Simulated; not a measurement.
# Mg_i (4-fold void) (0) in a 72-atom cell of MgH2 (P4_2/mnm)

Wanted: the geometry of Mg_i (4-fold void) at charge 0 in MgH2 (P4_2/mnm), and the states that it brings. We take a cell of 72 host atoms with 1 Mg put in.

Calculated with an electronic-structure code; plane-wave PAW DFT, PBEsol and r2SCAN; relaxation and single points of a defect supercell.

## Step 1: Starting point

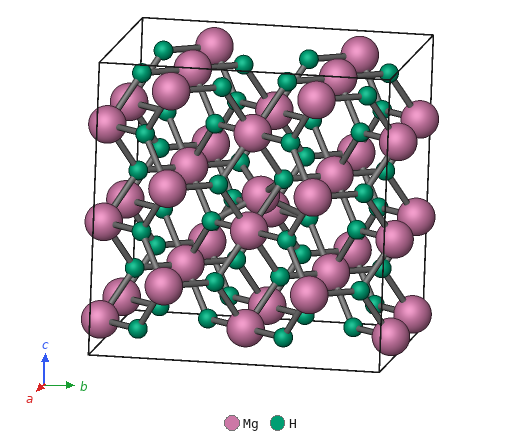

Start, viewed slightly off an axis; magnesium pink, hydrogen teal. Some periodic images of atoms are drawn too.

The cell holds 73 atoms: 25 Mg and 48 H. Its edges and angles: a = 8.954 Å, b = 8.954 Å, c = 9.023 Å, α = 90.0°, β = 90.0°, γ = 90.0°. It derives from MgH2 (space group P4_2/mnm). Nearest the centre at fractional (0.250, 0.000, 0.750): Mg73 at 0.00 Å, H33 at 1.79 Å, H36 at 1.79 Å, H16 at 1.79 Å, H17 at 1.79 Å, Mg14 at 2.36 Å, Mg31 at 2.36 Å, Mg50 at 2.36 Å.

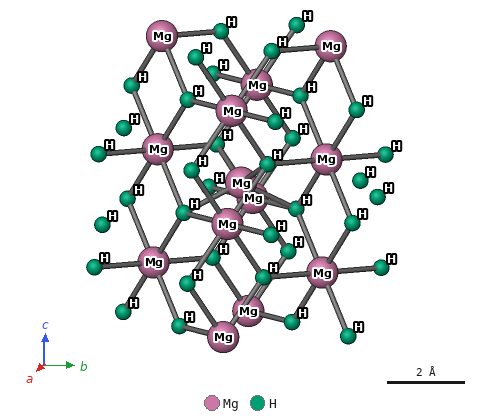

The atoms within 5 Å of the centre. Bonds to atoms that aren't drawn are left out.

Screening for the image-charge correction: ε∞ = (4.16, 4.16, 4.21), ε0 = (11.89, 11.89, 8.50), from a response run on this crystal (DFPT, PBEsol) at that run's own cell.

The cell's shortest repeat is 9.0 Å.

The run is spin-polarised, with the moment locked to 2 μB.

## Step 2: Relaxation, PBEsol

Each atom starts 0.05 Å or so off its site in a random direction: a symmetric start keeps its symmetry, and would miss off-centre moves and Jahn–Teller distortions. Forces are taken at one point at (¼, ¼, ¼). The moment is locked at 2 μB to get this spin state; other moments, where tried, are runs of their own.

Contents of q0_M2.relax/input.yaml:

```yaml
crystal:
  lattice:
    - [8.95437031, 0.0, 0.0]
    - [0.0, 8.95437031, 0.0]
    - [0.0, 0.0, 9.0232221]
  atoms:
    - { symbol: Mg, position: [0.25, 0.25, 0.16666667] }
    - { symbol: Mg, position: [0.0, 0.0, 0.0] }
    - { symbol: H, position: [0.34777188, 0.34777188, 0.0] }
    - { symbol: H, position: [0.40222812, 0.09777188, 0.16666667] }
    - { symbol: H, position: [0.15222812, 0.15222812, 0.0] }
    - { symbol: H, position: [0.09777188, 0.40222812, 0.16666667] }
    - { symbol: Mg, position: [0.25, 0.25, 0.5] }
    - { symbol: Mg, position: [0.0, 0.0, 0.33333333] }
    - { symbol: H, position: [0.34777188, 0.34777188, 0.33333333] }
    - { symbol: H, position: [0.40222812, 0.09777188, 0.5] }
    - { symbol: H, position: [0.15222812, 0.15222812, 0.33333333] }
    - { symbol: H, position: [0.09777188, 0.40222812, 0.5] }
    - { symbol: Mg, position: [0.25, 0.25, 0.83333333] }
    - { symbol: Mg, position: [0.0, 0.0, 0.66666667] }
    - { symbol: H, position: [0.34777188, 0.34777188, 0.66666667] }
    - { symbol: H, position: [0.40222812, 0.09777188, 0.83333333] }
    - { symbol: H, position: [0.15222812, 0.15222812, 0.66666667] }
    - { symbol: H, position: [0.09777188, 0.40222812, 0.83333333] }
    - { symbol: Mg, position: [0.25, 0.75, 0.16666667] }
    - { symbol: Mg, position: [0.0, 0.5, 0.0] }
    - { symbol: H, position: [0.34777188, 0.84777188, 0.0] }
    - { symbol: H, position: [0.40222812, 0.59777188, 0.16666667] }
    - { symbol: H, position: [0.15222812, 0.65222812, 0.0] }
    - { symbol: H, position: [0.09777188, 0.90222812, 0.16666667] }
    - { symbol: Mg, position: [0.25, 0.75, 0.5] }
    - { symbol: Mg, position: [0.0, 0.5, 0.33333333] }
    - { symbol: H, position: [0.34777188, 0.84777188, 0.33333333] }
    - { symbol: H, position: [0.40222812, 0.59777188, 0.5] }
    - { symbol: H, position: [0.15222812, 0.65222812, 0.33333333] }
    - { symbol: H, position: [0.09777188, 0.90222812, 0.5] }
    - { symbol: Mg, position: [0.25, 0.75, 0.83333333] }
    - { symbol: Mg, position: [0.0, 0.5, 0.66666667] }
    - { symbol: H, position: [0.34777188, 0.84777188, 0.66666667] }
    - { symbol: H, position: [0.40222812, 0.59777188, 0.83333333] }
    - { symbol: H, position: [0.15222812, 0.65222812, 0.66666667] }
    - { symbol: H, position: [0.09777188, 0.90222812, 0.83333333] }
    - { symbol: Mg, position: [0.75, 0.25, 0.16666667] }
    - { symbol: Mg, position: [0.5, 0.0, 0.0] }
    - { symbol: H, position: [0.84777188, 0.34777188, 0.0] }
    - { symbol: H, position: [0.90222812, 0.09777188, 0.16666667] }
    - { symbol: H, position: [0.65222812, 0.15222812, 0.0] }
    - { symbol: H, position: [0.59777188, 0.40222812, 0.16666667] }
    - { symbol: Mg, position: [0.75, 0.25, 0.5] }
    - { symbol: Mg, position: [0.5, 0.0, 0.33333333] }
    - { symbol: H, position: [0.84777188, 0.34777188, 0.33333333] }
    - { symbol: H, position: [0.90222812, 0.09777188, 0.5] }
    - { symbol: H, position: [0.65222812, 0.15222812, 0.33333333] }
    - { symbol: H, position: [0.59777188, 0.40222812, 0.5] }
    - { symbol: Mg, position: [0.75, 0.25, 0.83333333] }
    - { symbol: Mg, position: [0.5, 0.0, 0.66666667] }
    - { symbol: H, position: [0.84777188, 0.34777188, 0.66666667] }
    - { symbol: H, position: [0.90222812, 0.09777188, 0.83333333] }
    - { symbol: H, position: [0.65222812, 0.15222812, 0.66666667] }
    - { symbol: H, position: [0.59777188, 0.40222812, 0.83333333] }
    - { symbol: Mg, position: [0.75, 0.75, 0.16666667] }
    - { symbol: Mg, position: [0.5, 0.5, 0.0] }
    - { symbol: H, position: [0.84777188, 0.84777188, 0.0] }
    - { symbol: H, position: [0.90222812, 0.59777188, 0.16666667] }
    - { symbol: H, position: [0.65222812, 0.65222812, 0.0] }
    - { symbol: H, position: [0.59777188, 0.90222812, 0.16666667] }
    - { symbol: Mg, position: [0.75, 0.75, 0.5] }
    - { symbol: Mg, position: [0.5, 0.5, 0.33333333] }
    - { symbol: H, position: [0.84777188, 0.84777188, 0.33333333] }
    - { symbol: H, position: [0.90222812, 0.59777188, 0.5] }
    - { symbol: H, position: [0.65222812, 0.65222812, 0.33333333] }
    - { symbol: H, position: [0.59777188, 0.90222812, 0.5] }
    - { symbol: Mg, position: [0.75, 0.75, 0.83333333] }
    - { symbol: Mg, position: [0.5, 0.5, 0.66666667] }
    - { symbol: H, position: [0.84777188, 0.84777188, 0.66666667] }
    - { symbol: H, position: [0.90222812, 0.59777188, 0.83333333] }
    - { symbol: H, position: [0.65222812, 0.65222812, 0.66666667] }
    - { symbol: H, position: [0.59777188, 0.90222812, 0.83333333] }
    - { symbol: Mg, position: [0.25, 0.0, 0.75] }
  host:
    repeats: [2, 2, 3]
    atoms:
      - { symbol: Mg, position: [0.5, 0.5, 0.5] }
      - { symbol: Mg, position: [0.0, 0.0, 0.0] }
      - { symbol: H, position: [0.69554375, 0.69554375, 0.0] }
      - { symbol: H, position: [0.80445625, 0.19554375, 0.5] }
      - { symbol: H, position: [0.30445625, 0.30445625, 0.0] }
      - { symbol: H, position: [0.19554375, 0.80445625, 0.5] }
basis:
  ecutwfc: 420
  xc_grid: 2
hamiltonian:
  xc: pbesol
kpoints:
  mp_grid: { grid: [1, 1, 1], shift: [0.25, 0.25, 0.25] }
magnetization:
  spin_polarized: true
  initial_magnetization: 2
  spin_locking: { lock_magnetization: hard }
scf:
  occupations: { method: fixed }
  max_iter: 60
output:
  forces: true
  charged_corrections:
    epsilon: [4.16, 4.16, 4.21]
    static_epsilon: [11.89, 11.89, 8.5]
    defect_position: [0.25, 0.0, 0.75]
relax:
  f_tol: 0.02
  max_steps: 80
  random_displacement: { amplitude: 0.05, seed: 7799 }
checkpoint:
  write: "../q0_M2.relax.run"
  compress: false
  write_wavefunctions: true
  write_every: 100000
```

On the command line:

```
$ dft run input.yaml --threads 4 --pin off --max-ram 7536MiB --backend cpu --events-out ev --progress --plain --runs-dir out
```

Numbers of over 12 decimals in the logs are rounded to 6 here.

The log of the run:

```text
[... repeated set-up lines and file paths are left out, and long positions are rounded to six places ...]
Engine: dft, x86_64-unknown-linux-gnu
Pseudopotentials: kind: paw
Pseudopotential: Mg, paw, valence charge 10, recommended cutoff 420 eV (normal), Mg.paw
Pseudopotential: H, paw, valence charge 1, recommended cutoff 420 eV (normal), H.paw
Functional definition: PBEsol
  exchange = pbesol_x
  correlation = pbesol_c
Crystal: 73 atoms, lattice volume = 723.489 Å³
Basis set: ecut = 420 eV, 14111 PW (Γ), exchange–correlation on 120×120×128 points (8 copies of the dense FFT grid, shifted against one another)
Bands: 223, of which v1, the nominal top of the filled ones, is band 149 counted from 1 (148 counted from 0)
Symmetry: 1 space group operations
k-points: 1
Non-local potential: Mg, projectors of the file, l = 0: 3, l = 1: 2, l = 2: 1
Non-local potential: H, projectors of the file, l = 0: 2, l = 1: 1
PAW form: soft (Blöchl's): semilocal exchange-correlation on the pseudo side does not see the compensation charge
PAW frozen core: Mg, regenerated for the run's functional, and the local potential with it (the file was generated under x = pbe(κ = 0.804, μ = 0.219515), c = pbe(β = 0.066725))
PAW one-centre angular grid: Mg, 110 points (default); XC on 64 Gauss nodes
PAW one-centre angular grid: H, 110 points (default); XC on 64 Gauss nodes
Initial density: superposition of atomic densities (chi_scale 0.1, normalization cell, long waves kept (reshape's long-wave potential 0.02 eV rms))
Starting moments: Σ|m| = 2 μB on 73 of 73 sites
Initial wavefunctions: pseudopotential atomic-orbital guess
Functional: x = pbesol(κ = 0.804, μ = 0.123457), c = pbesol(β = 0.046)
SCF iter   1: F=—  HF=-48573.810754 eV  |F-HF|=—  |Δ(HF+E_count)|=         —  Δρ=3.98e-2 (↑3.91e-2 ↓3.98e-2)  dr2=4.04e1  dr2_m=6.76e-2  M=2.000 μB ∫|m|=2.001 μB  β_m=0.30  ethr=3.10e-3  ⟨swp⟩=6.0  Hψ=1250  notcnv=0  defer=142
preconditioner: auto → Resta (q_TF=auto, 2.353 Å⁻¹)  ε∞=2.5  [insulator: Δε(μ)=0.110 eV  Ē_g=11.176 eV  n_scr=170 (ndim 8)  ℏωp=13.7 eV  f_vac=0.000  ε∞_Penn≈2.5]
spin=Collinear: Resta preconditioning applied to the charge; magnetization (m = ρ↑ − ρ↓) channel mixes plain (no charge-response kernel on spin).
SCF iter   2: F=—  HF=-48565.706711 eV  |F-HF|=—  |Δ(HF+E_count)|=    8.10e0  Δρ=2.68e-2 (↑2.61e-2 ↓2.68e-2)  dr2=1.90e1  dr2_m=3.84e-2  M=2.000 μB ∫|m|=2.001 μB  β_m=0.62  ethr=3.10e-3  ⟨swp⟩=2.0  Hψ=471  notcnv=0  defer=139
SCF iter   3: F=—  HF=-48558.703615 eV  |F-HF|=—  |Δ(HF+E_count)|=    7.00e0  Δρ=2.71e-3 (↑2.71e-3 ↓2.47e-3)  dr2=1.04e-1  dr2_m=1.43e-3  M=2.000 μB ∫|m|=2.054 μB  β_m=0.67  ethr=3.10e-3  ⟨swp⟩=2.5  Hψ=422  notcnv=0  defer=140
SCF iter   4: F=—  HF=-48558.745611 eV  |F-HF|=—  |Δ(HF+E_count)|=   4.20e-2  Δρ=1.15e-3 (↑1.15e-3 ↓9.41e-4)  dr2=2.24e-2  dr2_m=6.15e-4  M=2.000 μB ∫|m|=2.079 μB  β_m=0.77  ethr=3.49e-5  ⟨swp⟩=3.5  Hψ=741  notcnv=0  defer=144
SCF iter   5: F=—  HF=-48558.756005 eV  |F-HF|=—  |Δ(HF+E_count)|=   1.04e-2  Δρ=8.82e-4 (↑8.82e-4 ↓2.07e-4)  dr2=2.83e-2  dr2_m=1.22e-3  M=2.000 μB ∫|m|=2.095 μB  β_m=0.59  ethr=7.51e-6  ⟨swp⟩=3.5  Hψ=492  notcnv=0  defer=144
SCF iter   6: F=—  HF=-48558.753929 eV  |F-HF|=—  |Δ(HF+E_count)|=   2.08e-3  Δρ=8.16e-5 (↑8.16e-5 ↓7.95e-5)  dr2=1.57e-4  dr2_m=8.57e-6  M=2.000 μB ∫|m|=2.099 μB  β_m=0.72  ethr=7.51e-6  ⟨swp⟩=3.0  Hψ=398  notcnv=0  defer=144
SCF iter   7: F=—  HF=-48558.754060 eV  |F-HF|=—  |Δ(HF+E_count)|=   1.31e-4  Δρ=3.09e-5 (↑3.09e-5 ↓2.39e-5)  dr2=2.48e-5  dr2_m=1.28e-6  M=2.000 μB ∫|m|=2.101 μB  β_m=0.79  ethr=5.28e-8  ⟨swp⟩=2.5  Hψ=545  notcnv=0  defer=144
SCF iter   8: F=—  HF=-48558.754069 eV  |F-HF|=—  |Δ(HF+E_count)|=   9.21e-6  Δρ=8.19e-6 (↑8.19e-6 ↓7.25e-6)  dr2=2.05e-6  dr2_m=9.72e-8  M=2.000 μB ∫|m|=2.102 μB  β_m=0.85  ethr=3.36e-9  ⟨swp⟩=4.0  Hψ=1053  notcnv=0
SCF iter   9: F=-48558.754070 eV  HF=-48558.754070 eV  |F-HF|=4.60e-8  |Δ(HF+E_count)|=   5.62e-7  Δρ=2.09e-6 (↑2.09e-6 ↓1.52e-6)  dr2=1.41e-7  dr2_m=3.81e-9  M=2.000 μB ∫|m|=2.102 μB  ethr=6.88e-10  ⟨swp⟩=3.5  Hψ=839  notcnv=0
SCF 1 converged in 9 iterations: F = -48558.754070 eV  dr2 = 1.41e-7
  greatest PAW one-centre occupation: 1.000 electrons in one spin orbital (limit 2), on the Mg atom at site 72 (counted from 0), in its partial waves of l = 1
relax step   1: F+E_penalty+E_count = -48558.75406991 eV  Δ(F+E_penalty+E_count) = +0.000e0 eV  max|allowed force component| = 3.267e0 eV/Å  Δτ_max = 0.0000 Å  (9 SCF iters, dr2 threshold 1.00e-5 eV, accepted)
[... the SCF cycles and remarks between the steps are left out from here to the last step ...]
relax step   2: F+E_penalty+E_count = -48560.81891801 eV  Δ(F+E_penalty+E_count) = -2.065e0 eV  max|allowed force component| = 1.465e0 eV/Å  Δτ_max = 0.1949 Å  (6 SCF iters, dr2 threshold 1.00e-4 eV, accepted)
relax step   3: F+E_penalty+E_count = -48561.49004757 eV  Δ(F+E_penalty+E_count) = -6.711e-1 eV  max|allowed force component| = 5.589e-1 eV/Å  Δτ_max = 0.2000 Å  (6 SCF iters, dr2 threshold 1.00e-4 eV, accepted)
relax step   4: F+E_penalty+E_count = -48561.67375611 eV  Δ(F+E_penalty+E_count) = -1.837e-1 eV  max|allowed force component| = 2.710e-1 eV/Å  Δτ_max = 0.2000 Å  (6 SCF iters, dr2 threshold 4.55e-5 eV, accepted)
relax step   5: F+E_penalty+E_count = -48561.76474300 eV  Δ(F+E_penalty+E_count) = -9.099e-2 eV  max|allowed force component| = 1.014e-1 eV/Å  Δτ_max = 0.2000 Å  (7 SCF iters, dr2 threshold 1.07e-5 eV, accepted)
relax step   6: F+E_penalty+E_count = -48561.81115464 eV  Δ(F+E_penalty+E_count) = -4.641e-2 eV  max|allowed force component| = 2.633e-1 eV/Å  Δτ_max = 0.1998 Å  (7 SCF iters, dr2 threshold 1.44e-6 eV, accepted)
relax step   7: F+E_penalty+E_count = -48561.82418859 eV  Δ(F+E_penalty+E_count) = -1.303e-2 eV  max|allowed force component| = 1.346e-1 eV/Å  Δτ_max = 0.2000 Å  (6 SCF iters, dr2 threshold 9.72e-6 eV, accepted)
relax step   8: F+E_penalty+E_count = -48561.85526194 eV  Δ(F+E_penalty+E_count) = -3.107e-2 eV  max|allowed force component| = 4.651e-2 eV/Å  Δτ_max = 0.1481 Å  (6 SCF iters, dr2 threshold 4.73e-6 eV, accepted)
relax step   9: F+E_penalty+E_count = -48561.85951884 eV  Δ(F+E_penalty+E_count) = -4.257e-3 eV  max|allowed force component| = 2.245e-2 eV/Å  Δτ_max = 0.0412 Å  (7 SCF iters, accepted)
relax step  10: F+E_penalty+E_count = -48561.86018937 eV  Δ(F+E_penalty+E_count) = -6.705e-4 eV  max|allowed force component| = 1.419e-2 eV/Å  Δτ_max = 0.0347 Å  (7 SCF iters, accepted)
SCF iter   1: F=—  HF=-48561.862430 eV  |F-HF|=—  |Δ(HF+E_count)|=         —  Δρ=4.43e-4 (↑4.36e-4 ↓4.43e-4)  dr2=4.00e-3  dr2_m=1.72e-5  M=2.000 μB ∫|m|=2.131 μB  β_m=0.30  ethr=1.35e-5  ⟨swp⟩=5.0  Hψ=674  notcnv=0  defer=144
SCF iter   2: F=—  HF=-48561.861907 eV  |F-HF|=—  |Δ(HF+E_count)|=   5.23e-4  Δρ=3.19e-4 (↑3.12e-4 ↓3.19e-4)  dr2=2.13e-3  dr2_m=9.08e-6  M=2.000 μB ∫|m|=2.131 μB  β_m=0.65  ethr=1.34e-6  ⟨swp⟩=1.0  Hψ=462  notcnv=0  defer=144
SCF iter   3: F=—  HF=-48561.861316 eV  |F-HF|=—  |Δ(HF+E_count)|=   5.91e-4  Δρ=1.97e-5 (↑1.97e-5 ↓1.90e-5)  dr2=6.38e-6  dr2_m=6.49e-8  M=2.000 μB ∫|m|=2.131 μB  β_m=0.78  ethr=7.14e-7  ⟨swp⟩=2.0  Hψ=550  notcnv=0  defer=141
SCF iter   4: F=—  HF=-48561.861355 eV  |F-HF|=—  |Δ(HF+E_count)|=   3.86e-5  Δρ=4.91e-6 (↑4.49e-6 ↓4.91e-6)  dr2=6.29e-7  dr2_m=9.24e-9  M=2.000 μB ∫|m|=2.131 μB  β_m=0.89  ethr=2.14e-9  ⟨swp⟩=2.0  Hψ=582  notcnv=0  defer=136
iter 5 did not close the SCF: its close was put off for a magnetic moment that had not settled (scf_convergence_deferred on its scf_iter line)
SCF iter   5: F=-48561.861355 eV  HF=-48561.861355 eV  |F-HF|=1.33e-8  |Δ(HF+E_count)|=   1.87e-7  Δρ=8.29e-7 (↑8.29e-7 ↓7.98e-7)  dr2=3.56e-8  dr2_m=4.71e-10  M=2.000 μB ∫|m|=2.131 μB  β_m=0.88  ethr=3.36e-11  ⟨swp⟩=3.5  Hψ=1089  notcnv=0
SCF iter   6: F=-48561.861355 eV  HF=-48561.861355 eV  |F-HF|=1.67e-10  |Δ(HF+E_count)|=   2.85e-9  Δρ=2.42e-7 (↑2.42e-7 ↓2.23e-7)  dr2=2.05e-9  dr2_m=3.38e-11  M=2.000 μB ∫|m|=2.131 μB  ethr=1.20e-11  ⟨swp⟩=1.0  Hψ=1060  notcnv=0
SCF 11 converged in 6 iterations: F = -48561.861355 eV  dr2 = 2.05e-9
relax step  11: F+E_penalty+E_count = -48561.86135480 eV  Δ(F+E_penalty+E_count) = -1.165e-3 eV  max|allowed force component| = 5.857e-3 eV/Å  Δτ_max = 0.0143 Å  (6 SCF iters, accepted)
NSCF: frozen V_eff on 1 k-points
the band table was solved once a step of the walk had ended and its energy, with any forces and stress, was formed, with the checks that follow a solve (2120 applications of the Hamiltonian). They found nothing against the state; [...]
SCF converged after 6 iterations
Stability checked in part: among states of this total moment the steps that led to this state did not find it unstable. No probe was made; neither looks for a lower state of another moment (fixed_total_moment; see scf.lower_state_search)
Magnetization: 2.0000 μB (150.0000 up, 148.0000 down)
Absolute magnetization: 2.1310 μB (∫|ρ↑−ρ↓|, with the PAW one-centre terms)
Spin contamination: 0.0025 ħ² per cell (⟨S²⟩ above its minimum at these occupations)
Per-site moments (μB) at R_I (Å): [(0.00759839, 0.794512), (0.00651998, 0.796494), (0.00135657, 0.773191), [... 70 left out ...]
Free energy (F): -48561.861355 eV
Harris-Foulkes:  -48561.861355 eV  (|F-HF|=1.67e-10)
Internal energy: -48561.861355 eV  (E = F + TS)
E sigma→0 (E₀):  -48561.861355 eV
Fermi energy:    5.970035 (↑ 6.078468, ↓ 2.231616) eV
--- Per-component energies (eV) ---
  E_band       = -9234.606658
  E_kinetic    = 2564.649330
  E_local      = -42661.600060  (includes V_loc(G=0)·N_el)
  E_nonlocal   = 2463.715139
  E_hartree    = 15291.148315
  E_xc         = -1153.063570
  E_vxc        = -1498.804232  (∫ρ·V_xc dr)
  E_paw        = -7046.533723  (= ΣΔE_a)
  E_vpaw       = -684.804136  (= ΣTr[D̂ρ^β])
  E_aug_tail   = -0.059081  (compensation charges beyond the density's cutoff)
  E_ewald      = -18021.589262
  E_core_change = 1.471557  (= ΣΔE_core)
  E_smearing   = -0.000000  (= −TS)
  E_closure    = -0.000000  (closes the sum)
  Σ components = -48561.861355   (vs F -48561.861355, Δ=0.00e0)
--- Forces (eV/Å), atoms counted from 1 ---
  atom   1  Mg    -0.00076341     0.00074538     0.00229103
  atom   2  Mg    -0.00166540     0.00008643    -0.00296591
  [... 10 atoms left out ...]
  atom  13  Mg    -0.00076368     0.00116732    -0.00500272
  atom  14  Mg    -0.00207575     0.00124384    -0.00087786
  [... 1 atom left out ...]
  atom  16  H     -0.00245569    -0.00285789     0.00014315
  atom  17  H      0.00247656     0.00087647    -0.00005583
  [... 3 atoms left out ...]
  atom  21  H     -0.00003099     0.00152665     0.00099576
  [... 9 atoms left out ...]
  atom  31  Mg    -0.00188136     0.00330713     0.00256200
  [... 1 atom left out ...]
  atom  33  H      0.00163886     0.00342724    -0.00075094
  [... 2 atoms left out ...]
  atom  36  H      0.00253665    -0.00229261     0.00181304
  [... 13 atoms left out ...]
  atom  50  Mg    -0.00274429    -0.00235706     0.00087935
  [... 22 atoms left out ...]
  atom  73  Mg    -0.00252214     0.00306462     0.00585684
  max |Σ_I F_I| component: 1.84e-5 eV/Å
--- Band table (eV) ---
  k-point 0 ↑: bands = ["-71.2449", "-71.2400", "-71.0449", "-71.0417", [... 215 left out ...] "13.1148", "13.1549", "13.3835", "13.4283"]
  k-point 0 ↓: bands = ["-71.2302", "-71.2242", "-71.0356", "-71.0323", [... 215 left out ...] "13.2132", "13.2784", "13.4888", "13.5422"]
--- Relaxed structure (11 steps of the walk, 11 accepted, 0 SCFs on fresh bases) ---
  F+E_penalty+E_count = -48561.86135480 eV   max|allowed force component| = 5.857e-3 eV/Å
  atoms:
    - { symbol: Mg, position: [0.246937, 0.250907, 0.163558] }
    - { symbol: Mg, position: [0.011561, 0.003368, -0.001657] }
    [... 10 atoms left out ...]
    - { symbol: Mg, position: [0.255489, 0.276628, 0.837452] }
    - { symbol: Mg, position: [-0.053151, 0.018212, 0.664427] }
    [... 1 atom left out ...]
    - { symbol: H, position: [0.392916, 0.084908, 0.810453] }
    - { symbol: H, position: [0.138173, 0.175656, 0.665267] }
    [... 3 atoms left out ...]
    - { symbol: H, position: [0.361425, 0.824285, 0.002182] }
    [... 9 atoms left out ...]
    - { symbol: Mg, position: [0.248169, 0.726909, 0.845280] }
    [... 1 atom left out ...]
    - { symbol: H, position: [0.363185, 0.824372, 0.670249] }
    [... 2 atoms left out ...]
    - { symbol: H, position: [0.114480, 0.916770, 0.815015] }
    [... 13 atoms left out ...]
    - { symbol: Mg, position: [0.556600, -0.017825, 0.671206] }
    [... 22 atoms left out ...]
    - { symbol: Mg, position: [0.251624, 0.000471, 0.666872] }
```

Elapsed: 51 s, on 4 threads of Intel Xeon 6975P-C (Granite Rapids), shared host; peak memory 1.9 GiB.

(Continued in part 2 of 2.)

[Logs are printed without paths, hosts, clocks, repeated set-up lines and the standing remarks that a program may print on its own settings, such as how far it seeks lower states.]

[Hosts, paths, dates, database ids (printed as entryN), source tags and the programs' standing remarks are cut or masked in the printed files.]

[A defect's name tells the site on which it was built; relaxed atoms can leave that site.]

[For some hosts the program warned that the k-mesh of the response run may be too coarse for force constants and the static dielectric constant; such warnings are not shown here.]
